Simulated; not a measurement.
# CdS (F-43m): V_S, q = +2

How does the lattice of CdS (F-43m) respond to V_S at charge +2, and which states lie at the filling edge? The model is a cell of 54 host atoms with 1 S taken out.

Main program and level: unnamed code; plane-wave PAW DFT, r2SCAN; relaxation and single points of a defect supercell at fixed charge in a uniform background.

## (1) Set-up

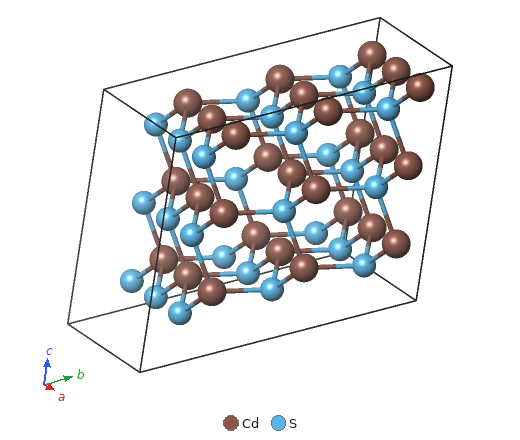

The cell as given, slightly off an axis (cadmium brown, sulfur blue).

The cell holds 53 atoms: 27 Cd and 26 S. Cell: a = 12.471 Å, b = 12.471 Å, c = 12.471 Å, α = 60.0°, β = 60.0°, γ = 60.0°. It derives from CdS (space group F-43m). Nearest the centre at fractional (0.250, 0.583, 0.583): Cd16 at 2.55 Å, Cd32 at 2.55 Å, Cd28 at 2.55 Å, Cd34 at 2.55 Å, S11 at 4.16 Å, S25 at 4.16 Å, S6 at 4.16 Å, S8 at 4.16 Å. The cell carries charge +2.

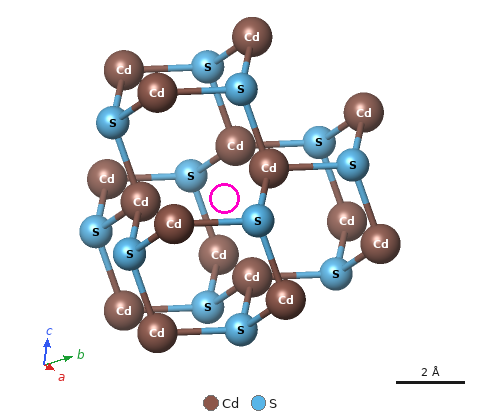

The atoms within 5 Å of the centre. A ring marks the centre wherever it is empty.

As a file:

```xyz
53
Lattice="0.0000 8.8180 8.8180 8.8180 0.0000 8.8180 8.8180 8.8180 0.0000" Properties=species:S:1:pos:R:3 pbc="T T T"
Cd    0.0000    0.0000    0.0000
S     4.4090    4.4090    4.4090
Cd    2.9393    2.9393    0.0000
S     7.3484    7.3484    4.4090
Cd    5.8787    5.8787    0.0000
S    10.2877   10.2877    4.4090
Cd    2.9393    0.0000    2.9393
S     7.3484    4.4090    7.3484
Cd    5.8787    2.9393    2.9393
Cd    8.8180    5.8787    2.9393
S    13.2270   10.2877    7.3484
Cd    5.8787    0.0000    5.8787
S    10.2877    4.4090   10.2877
Cd    8.8180    2.9393    5.8787
S    13.2270    7.3484   10.2877
Cd   11.7574    5.8787    5.8787
S    16.1664   10.2877   10.2877
Cd    0.0000    2.9393    2.9393
S     4.4090    7.3484    7.3484
Cd    2.9393    5.8787    2.9393
S     7.3484   10.2877    7.3484
Cd    5.8787    8.8180    2.9393
S    10.2877   13.2270    7.3484
Cd    2.9393    2.9393    5.8787
S     7.3484    7.3484   10.2877
Cd    5.8787    5.8787    5.8787
S    10.2877   10.2877   10.2877
Cd    8.8180    8.8180    5.8787
S    13.2270   13.2270   10.2877
Cd    5.8787    2.9393    8.8180
S    10.2877    7.3484   13.2270
Cd    8.8180    5.8787    8.8180
S    13.2270   10.2877   13.2270
Cd   11.7574    8.8180    8.8180
S    16.1664   13.2270   13.2270
Cd    0.0000    5.8787    5.8787
S     4.4090   10.2877   10.2877
Cd    2.9393    8.8180    5.8787
S     7.3484   13.2270   10.2877
Cd    5.8787   11.7574    5.8787
S    10.2877   16.1664   10.2877
Cd    2.9393    5.8787    8.8180
S     7.3484   10.2877   13.2270
Cd    5.8787    8.8180    8.8180
S    10.2877   13.2270   13.2270
Cd    8.8180   11.7574    8.8180
S    13.2270   16.1664   13.2270
Cd    5.8787    5.8787   11.7574
S    10.2877   10.2877   16.1664
Cd    8.8180    8.8180   11.7574
S    13.2270   13.2270   16.1664
Cd   11.7574   11.7574   11.7574
S    16.1664   16.1664   16.1664
```

Screening for the image-charge correction: ε∞ = 6.49, ε0 = 10.34, computed on the host (DFPT, PBEsol, on the r2SCAN cell), and a cell off the functional's own equilibrium shifts the ionic part.

The cell's shortest repeat is 12.5 Å.

## (2) Relaxation, r2SCAN

Random displacements of about 0.05 Å break the site symmetry at the start, so that the relaxation can reach a distorted minimum if there is one. Forces are taken at one point at (¼, ¼, ¼). The cell holds 2 electrons fewer than the neutral one, with a uniform background that keeps it neutral on the whole.

The input, qp2.relax/input.yaml:

```yaml
crystal:
  lattice:
    - [0.0, 2.93934313, 2.93934313]
    - [2.93934313, 0.0, 2.93934313]
    - [2.93934313, 2.93934313, 0.0]
  atoms:
    - { symbol: Cd, position: [0.0, 0.0, 0.0] }
    - { symbol: S, position: [0.75, 0.75, 0.75] }
  supercell: [3, 3, 3]
  defects: [{ vacancy: 9 }]
total_charge: 2
basis:
  ecutwfc: 500
  xc_grid: 2
hamiltonian:
  xc: r2scan
  pseudopotentials: { kind: paw, paw: { folder: soft_1 } }
kpoints:
  mp_grid: { grid: [1, 1, 1], shift: [0.25, 0.25, 0.25] }
scf:
  occupations: { method: fixed }
  max_iter: 80
output:
  forces: true
  charged_corrections: { epsilon: 6.49, static_epsilon: 10.34 }
relax:
  f_tol: 0.02
  max_steps: 80
  random_displacement: { amplitude: 0.05, seed: 3630 }
checkpoint:
  write: "../qp2.relax.run"
  compress: false
  write_wavefunctions: true
  write_every: 100000
```

On the command line:

```
> dft run input.yaml --threads 6 --pin off --max-ram 37683MiB --backend cuda --events-out ev --progress --plain --runs-dir out
```

Numbers of over 12 decimals in the logs are rounded to 6 here.

The log of the run:

```text
[... repeated set-up lines and file paths are left out, and long positions are rounded to six places ...]
Engine: dft, x86_64-unknown-linux-gnu
Pseudopotentials: kind: paw
Pseudopotential: Cd, paw, valence charge 20, recommended cutoff 500 eV (meta_gga), soft_1/Cd.paw
Pseudopotential: S, paw, valence charge 6, recommended cutoff 500 eV (meta_gga), soft_1/S.paw
Functional definition: r2SCAN
  parameter k0 = 0.174
  parameter k1 = 0.065
  parameter a1 = 4.9479
  exchange = r2scan_x(k0 = k0, k1 = k1, a1 = a1)
  correlation = r2scan_c
device memory: the entry about to start is reckoned to put 6.4 GiB on a device that reports 78.6 GiB free
GPU FFT provider: cuFFT
GPU libraries: cuBLAS 13.8.2, cuFFT 12.4.0, cuSOLVER 12.3.4
Crystal: 53 atoms, lattice volume = 1371.338 Å³
Basis set: ecut = 500 eV, 34717 PW (Γ), exchange–correlation on 192×192×192 points (8 copies of the dense FFT grid, shifted against one another)
Bands: 417, of which v1, the nominal top of the filled ones, is band 347 counted from 1 (346 counted from 0)
Symmetry: 1 space group operations
k-points: 1
Non-local potential: Cd, projectors of the file, l = 0: 3, l = 1: 2, l = 2: 2, l = 3: 1
Non-local potential: S, projectors of the file, l = 0: 2, l = 1: 2, l = 2: 1
PAW form: soft (Blöchl's): semilocal exchange-correlation on the pseudo side does not see the compensation charge
PAW frozen core: Cd, regenerated for the run's functional (the file was generated under x = pbe(κ = 0.804, μ = 0.219515), c = pbe(β = 0.066725))
PAW frozen core: S, regenerated for the run's functional (the file was generated under x = pbe(κ = 0.804, μ = 0.219515), c = pbe(β = 0.066725))
PAW one-centre angular grid: Cd, 590 points (default); XC on 160 Gauss nodes
PAW one-centre angular grid: S, 302 points (default); XC on 160 Gauss nodes
Initial density: superposition of atomic densities (chi_scale 0.1, normalization cell, long waves kept (reshape's long-wave potential 0.15 eV rms))
Initial wavefunctions: pseudopotential atomic-orbital guess
GPU buffer pool allocated for 884736 grid points (all kernels)
GPU transforms: local potential: pruned to the plane-wave sphere, on 90×90×90; band sums: pruned to the plane-wave sphere, on 96×96×96
Functional: x = r2scan, c = r2scan; τ floored in thin density (d = 2e-4 eV/Å³)
iter 1 solved again at ethr=2.64e-3 eV; its pass at ethr=3.10e-3 eV (dr2=1.83e1 eV) is discarded
SCF iter   1: F=—  HF=-246848.322124 eV  |F-HF|=—  |Δ(HF+E_count)|=         —  Δρ=3.90e-2  dr2=1.83e1  dr2_τ=3.31e-1  ethr=2.64e-3  ⟨swp⟩=1.0  Hψ=1656  notcnv=0  defer=67
preconditioner: auto → Resta (q_TF=auto, 2.436 Å⁻¹)  ε∞=4.1  [insulator: Δε(μ)=1.193 eV  Ē_g=12.434 eV  n_scr=330 (ndim 8)  ℏωp=21.9 eV  f_vac=0.088  ε∞_Penn≈4.1]
SCF iter   2: F=—  HF=-246845.097925 eV  |F-HF|=—  |Δ(HF+E_count)|=    3.22e0  Δρ=1.64e-2  dr2=3.44e0  dr2_τ=3.58e-1  ethr=2.63e-3  ⟨swp⟩=2.0  Hψ=568  notcnv=0  defer=68
SCF iter   3: F=—  HF=-246845.635339 eV  |F-HF|=—  |Δ(HF+E_count)|=   5.37e-1  Δρ=6.16e-3  dr2=5.62e-1  dr2_τ=8.33e-3  ethr=4.96e-4  ⟨swp⟩=4.0  Hψ=706  notcnv=0  defer=68
SCF iter   4: F=—  HF=-246845.708348 eV  |F-HF|=—  |Δ(HF+E_count)|=   7.30e-2  Δρ=1.18e-3  dr2=1.85e-2  dr2_τ=6.96e-4  ethr=8.10e-5  ⟨swp⟩=3.0  Hψ=569  notcnv=0  defer=68
SCF iter   5: F=—  HF=-246845.725270 eV  |F-HF|=—  |Δ(HF+E_count)|=   1.69e-2  Δρ=2.49e-4  dr2=1.34e-3  dr2_τ=5.51e-5  ethr=2.66e-6  ⟨swp⟩=2.0  Hψ=593  notcnv=0  defer=68
SCF iter   6: F=—  HF=-246845.726630 eV  |F-HF|=—  |Δ(HF+E_count)|=   1.36e-3  Δρ=7.51e-5  dr2=7.95e-5  dr2_τ=5.61e-6  ethr=1.93e-7  ⟨swp⟩=2.0  Hψ=739  notcnv=0  defer=68
SCF iter   7: F=—  HF=-246845.726656 eV  |F-HF|=—  |Δ(HF+E_count)|=   2.57e-5  Δρ=3.30e-5  dr2=1.34e-5  dr2_τ=7.11e-7  ethr=1.44e-9  ⟨swp⟩=5.0  Hψ=1360  notcnv=0
SCF iter   8: F=-246845.726655 eV  HF=-246845.726656 eV  |F-HF|=1.42e-7  |Δ(HF+E_count)|=   3.24e-7  Δρ=8.76e-6  dr2=1.24e-6  dr2_τ=4.95e-8  ethr=1.44e-9  ⟨swp⟩=4.0  Hψ=1219  notcnv=0
SCF 1 converged in 8 iterations: F = -246845.726655 eV  dr2 = 1.24e-6
  greatest PAW one-centre occupation: 1.002 electrons in one spin orbital (limit 2), on the Cd atom at site 15 (counted from 0), in its partial waves of l = 0
relax step   1: F+E_penalty+E_count = -246845.72665546 eV  Δ(F+E_penalty+E_count) = +0.000e0 eV  max|allowed force component| = 8.965e-1 eV/Å  Δτ_max = 0.0000 Å  (8 SCF iters, dr2 threshold 1.00e-5 eV, accepted)
[... the SCF cycles and remarks between the steps are left out from here to the last step ...]
relax step   2: F+E_penalty+E_count = -246846.90909650 eV  Δ(F+E_penalty+E_count) = -1.182e0 eV  max|allowed force component| = 4.880e-1 eV/Å  Δτ_max = 0.1948 Å  (6 SCF iters, dr2 threshold 5.02e-5 eV, accepted)
relax step   3: F+E_penalty+E_count = -246847.38977175 eV  Δ(F+E_penalty+E_count) = -4.807e-1 eV  max|allowed force component| = 2.372e-1 eV/Å  Δτ_max = 0.1977 Å  (7 SCF iters, dr2 threshold 1.49e-5 eV, accepted)
relax step   4: F+E_penalty+E_count = -246847.54207066 eV  Δ(F+E_penalty+E_count) = -1.523e-1 eV  max|allowed force component| = 7.523e-2 eV/Å  Δτ_max = 0.1571 Å  (7 SCF iters, dr2 threshold 1.33e-5 eV, accepted)
relax step   5: F+E_penalty+E_count = -246847.55104908 eV  Δ(F+E_penalty+E_count) = -8.978e-3 eV  max|allowed force component| = 7.268e-2 eV/Å  Δτ_max = 0.0677 Å  (8 SCF iters, dr2 threshold 5.69e-7 eV, accepted)
relax step   6: F+E_penalty+E_count = -246847.54937254 eV  Δ(F+E_penalty+E_count) = +1.677e-3 eV  max|allowed force component| = 5.798e-2 eV/Å  Δτ_max = 0.0194 Å  (7 SCF iters, dr2 threshold 5.31e-7 eV, rejected (line search))
SCF iter   1: F=—  HF=-246847.453368 eV  |F-HF|=—  |Δ(HF+E_count)|=         —  Δρ=7.74e-4  dr2=5.56e-3  dr2_τ=1.51e-1  ethr=1.12e-5  ⟨swp⟩=5.0  Hψ=1027  notcnv=0  defer=68
SCF iter   2: F=—  HF=-246847.534448 eV  |F-HF|=—  |Δ(HF+E_count)|=   8.11e-2  Δρ=3.53e-4  dr2=8.22e-4  dr2_τ=1.28e-4  ethr=8.02e-7  ⟨swp⟩=3.0  Hψ=814  notcnv=0  defer=68
SCF iter   3: F=—  HF=-246847.543958 eV  |F-HF|=—  |Δ(HF+E_count)|=   9.51e-3  Δρ=1.95e-4  dr2=2.98e-4  dr2_τ=2.83e-5  ethr=1.18e-7  ⟨swp⟩=2.0  Hψ=503  notcnv=0  defer=68
SCF iter   4: F=—  HF=-246847.535747 eV  |F-HF|=—  |Δ(HF+E_count)|=   8.21e-3  Δρ=3.30e-5  dr2=1.96e-5  dr2_τ=6.15e-7  ethr=4.30e-8  ⟨swp⟩=2.0  Hψ=700  notcnv=0  defer=64
SCF iter   5: F=—  HF=-246847.553971 eV  |F-HF|=—  |Δ(HF+E_count)|=   1.82e-2  Δρ=1.32e-5  dr2=2.31e-6  dr2_τ=4.81e-8  ethr=2.83e-9  ⟨swp⟩=2.0  Hψ=566  notcnv=0  defer=64
SCF iter   6: F=—  HF=-246847.553971 eV  |F-HF|=—  |Δ(HF+E_count)|=   6.67e-7  Δρ=4.70e-6  dr2=3.04e-7  dr2_τ=1.37e-8  ethr=3.33e-10  ⟨swp⟩=2.0  Hψ=673  notcnv=0  defer=64
SCF iter   7: F=-246847.553971 eV  HF=-246847.553971 eV  |F-HF|=1.02e-8  |Δ(HF+E_count)|=   2.42e-8  Δρ=1.21e-6  dr2=2.85e-8  dr2_τ=1.36e-9  ethr=1.44e-11  ⟨swp⟩=5.0  Hψ=1355  notcnv=0
SCF 7 converged in 7 iterations: F = -246847.553971 eV  dr2 = 2.85e-8
relax step   7: F+E_penalty+E_count = -246847.55397133 eV  Δ(F+E_penalty+E_count) = -2.922e-3 eV  max|allowed force component| = 7.563e-3 eV/Å  Δτ_max = 0.0093 Å  (7 SCF iters, accepted)
NSCF: frozen V_eff on 1 k-points
the band table was solved once a step of the walk had ended and its energy, with any forces and stress, was formed, with the checks that follow a solve (2276 applications of the Hamiltonian). They found nothing against the state; [...]
iter 1 solved again at ethr=4.16e-12 eV; its pass at ethr=3.10e-3 eV (dr2=2.89e-8 eV) is discarded
SCF iter   1: F=—  HF=-246847.553971 eV  |F-HF|=—  |Δ(HF+E_count)|=         —  Δρ=1.21e-6  dr2=2.84e-8  dr2_τ=1.35e-9  ethr=4.16e-12  ⟨swp⟩=2.0  Hψ=1505  notcnv=0
SCF iter   2: F=-246847.553971 eV  HF=-246847.553971 eV  |F-HF|=7.95e-9  |Δ(HF+E_count)|=   6.69e-9  Δρ=7.22e-7  dr2=1.18e-8  dr2_τ=2.38e-10  ethr=4.10e-12  ⟨swp⟩=3.0  Hψ=950  notcnv=0
SCF 8 converged in 2 iterations: F = -246847.553971 eV  dr2 = 1.18e-8
NSCF: frozen V_eff on 1 k-points
the band table was solved once a step of the walk had ended and its energy, with any forces and stress, was formed, with the checks that follow a solve (1616 applications of the Hamiltonian). They found nothing against the state; [...]
SCF converged after 2 iterations
Free energy (F): -246847.553971 eV
Harris-Foulkes:  -246847.553971 eV  (|F-HF|=7.95e-9)
Internal energy: -246847.553971 eV  (E = F + TS)
E sigma→0 (E₀):  -246847.553971 eV
Fermi energy:    6.147836 eV
--- Per-component energies (eV) ---
  E_band       = -14708.818392
  E_kinetic    = 14617.639588
  E_local      = -112782.951293  (includes V_loc(G=0)·N_el)
  E_nonlocal   = 4168.917242
  E_hartree    = 51410.099924
  E_xc         = -6176.384467
  E_vxc        = -8138.286014  (∫ρ·V_xc dr)
  E_paw        = -127331.199960  (= ΣΔE_a)
  E_vpaw       = -15904.304375  (= ΣTr[D̂ρ^β])
  E_aug_tail   = 0.000396  (compensation charges beyond the density's cutoff)
  E_vtau       = 509.965695  (kinetic-family band-sum trace: ∫τ·v_τ [+ j·A + Jᵃ·Aᵃ] dr)
  E_ewald      = -70735.572819
  E_core_change = -18.102583  (= ΣΔE_core)
  E_smearing   = -0.000000  (= −TS)
  E_closure    = 0.000000  (closes the sum)
  E_deformation_potential = 24.629168  (in the stress; not in F)
  Σ components = -246847.553971   (vs F -246847.553971, Δ=0.00e0)
--- Forces (eV/Å), atoms counted from 1 ---
  atom   1  Cd    -0.00146735     0.00140443     0.00122461
  atom   2  S      0.00075451     0.00034586     0.00185553
  [... 3 atoms left out ...]
  atom   6  S     -0.00228417     0.00217060     0.00376472
  [... 4 atoms left out ...]
  atom  11  S      0.00163622     0.00213293    -0.00346136
  [... 3 atoms left out ...]
  atom  15  S     -0.00161426    -0.00017061     0.00269075
  atom  16  Cd    -0.00018085     0.00010058     0.00758423
  [... 11 atoms left out ...]
  atom  28  Cd     0.00290503     0.00055282     0.00649128
  [... 3 atoms left out ...]
  atom  32  Cd     0.00566212     0.00310811     0.00211731
  [... 1 atom left out ...]
  atom  34  Cd    -0.00467276    -0.00187102     0.00104332
  [... 10 atoms left out ...]
  atom  45  S      0.00029595    -0.00137203     0.00214430
  [... 1 atom left out ...]
  atom  47  S      0.00364856    -0.00059195     0.00141896
  [... 3 atoms left out ...]
  atom  51  S     -0.00319376     0.00300644    -0.00616112
  [... 2 atoms left out ...]
  max |Σ_I F_I| component: 4.37e-4 eV/Å
--- Charged-cell corrections in eV (Makov–Payne, q = +2.000 e, ε = 10.340) ---
  F (periodic)     = -246847.553971  (uncorrected; the corrections below are reported, never added to it)
  E_corr1          = +0.724079  (monopole, q²α_M/2εL)
  F Makov-Payne    = -246846.829892  (F + E_corr1; no measured alignment; for a localised charge, not one spread in a band: unchecked)
  no potential alignment in this run, which stands beside a crystal: run the host's input off dft write-host-input, and read the two finished runs by dft place-levels (neither reads a slab, a wire or a sheet, whose cell leaves a vacuum)
--- Band table (eV) ---
  k-point 0: bands = ["-98.3158", "-98.3034", "-98.3033", "-98.3033", [... 409 left out ...] "13.7628", "13.9078", "13.9082", "13.9189"]
--- Relaxed structure (7 steps of the walk, 6 accepted, 0 SCFs on fresh bases) ---
  F+E_penalty+E_count = -246847.55397133 eV   max|allowed force component| = 7.563e-3 eV/Å
  atoms:
    - { symbol: Cd, position: [0.000672, 2.3170298845446202e-5, -0.000213] }
    - { symbol: S, position: [0.248931, 0.250321, 0.250528] }
    [... 3 atoms left out ...]
    - { symbol: S, position: [0.247690, 0.251690, 0.920504] }
    [... 4 atoms left out ...]
    - { symbol: S, position: [0.247336, 0.581116, 0.920703] }
    [... 3 atoms left out ...]
    - { symbol: S, position: [0.247393, 0.920568, 0.581069] }
    - { symbol: Cd, position: [-0.059073, 0.685935, 0.686211] }
    [... 11 atoms left out ...]
    - { symbol: Cd, position: [0.352137, 0.274635, 0.686312] }
    [... 3 atoms left out ...]
    - { symbol: Cd, position: [0.352359, 0.685875, 0.274807] }
    [... 1 atom left out ...]
    - { symbol: Cd, position: [0.352279, 0.686079, 0.686239] }
    [... 10 atoms left out ...]
    - { symbol: S, position: [0.917590, 0.580874, 0.580933] }
    [... 1 atom left out ...]
    - { symbol: S, position: [0.918007, 0.581468, 0.920375] }
    [... 3 atoms left out ...]
    - { symbol: S, position: [0.918036, 0.920220, 0.581494] }
    [... 2 atoms left out ...]
```

Elapsed: 12 s, on 1 × NVIDIA H100 80GB HBM3 with 6 threads of AMD EPYC 7R13 (Zen 3), shared host; peak memory 2.3 GiB; 18 s of CPU time.

Step by step:

| step | energy less that of the first step (eV) | largest force component (eV/Å) |
| --- | --- | --- |
| 1 | 0.0000 | 0.8965 |
| 2 | -1.1824 | 0.4880 |
| 3 | -1.6631 | 0.2372 |
| 4 | -1.8154 | 0.0752 |
| 5 | -1.8244 | 0.0727 |
| 6 | -1.8227 | 0.0580 |
| 7 | -1.8273 | 0.0076 |

Relaxation step 6 was tried and not accepted.

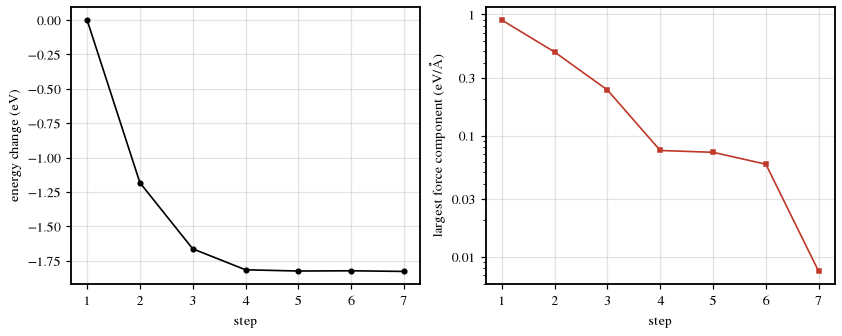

Energy and largest force along the relaxation.

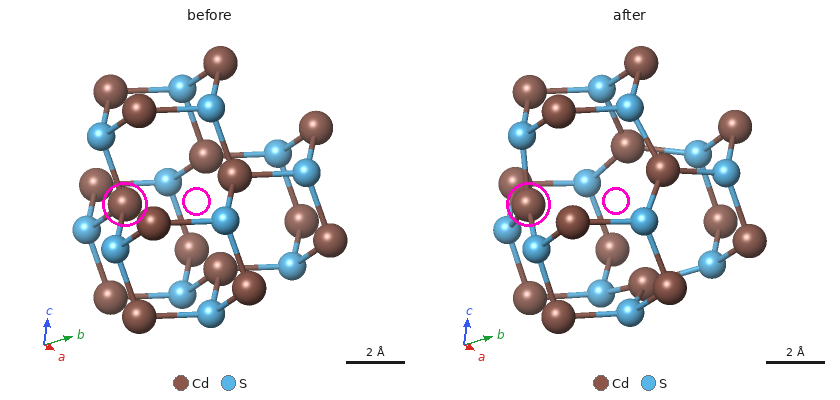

Before and after: the atoms that start within 5 Å of the centre. Cd28, which moves most, is ringed if it is among them. A ring with no atom in it marks the empty centre.

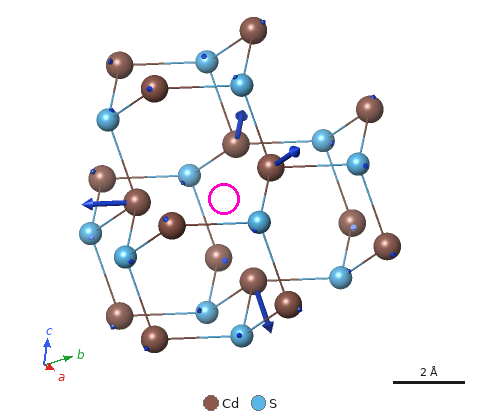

Displacements in the relaxation from the typed sites near the centre, exaggerated, the mean shift taken out; the longest in the cell stands for 0.60 Å. A ring marks the centre wherever it is empty.

The atoms that moved most (Å, from the sites as typed, ahead of the random displacement, the mean shift of all atoms taken out):

| atom | dx | dy | dz | length |
| --- | --- | --- | --- | --- |
| Cd28 | -0.347 | 0.339 | -0.351 | 0.599 |
| Cd16 | 0.339 | -0.348 | -0.350 | 0.599 |
| Cd32 | -0.350 | -0.348 | 0.338 | 0.598 |
| Cd34 | 0.341 | 0.340 | 0.339 | 0.589 |
| Cd14 | 0.006 | -0.064 | 0.005 | 0.064 |
| Cd26 | -0.063 | 0.005 | 0.006 | 0.064 |
| Cd10 | 0.005 | 0.004 | -0.063 | 0.063 |
| Cd12 | 0.057 | -0.015 | 0.009 | 0.059 |

The largest force component ends at 0.0076 eV/Å, within the tolerance of 0.02 eV/Å. The energy fell by 1.83 eV, counted from the randomly displaced start.

The atoms nearest to the centre after the run:

| atom | distance (Å) |
| --- | --- |
| Cd34 | 3.135 |
| Cd32 | 3.141 |
| Cd28 | 3.143 |
| Cd16 | 3.147 |
| S21 | 4.166 |
| S25 | 4.166 |
| S13 | 4.168 |
| S6 | 4.171 |
| S51 | 4.171 |
| S47 | 4.172 |
| S4 | 4.172 |
| S27 | 4.173 |
| S8 | 4.173 |
| S15 | 4.175 |
| S45 | 4.176 |
| S11 | 4.177 |

[end of part 1 of 2]

[Logs are printed without paths, hosts, clocks, repeated set-up lines and the standing remarks that a program may print on its own settings, such as how far it seeks lower states.]

[Hosts, paths, dates, database ids (printed as entryN), source tags and the programs' standing remarks are cut or masked in the printed files.]

[A defect's name tells the site on which it was built; relaxed atoms can leave that site.]

[For some hosts the program warned that the k-mesh of the response run may be too coarse for force constants and the static dielectric constant; such warnings are not shown here.]
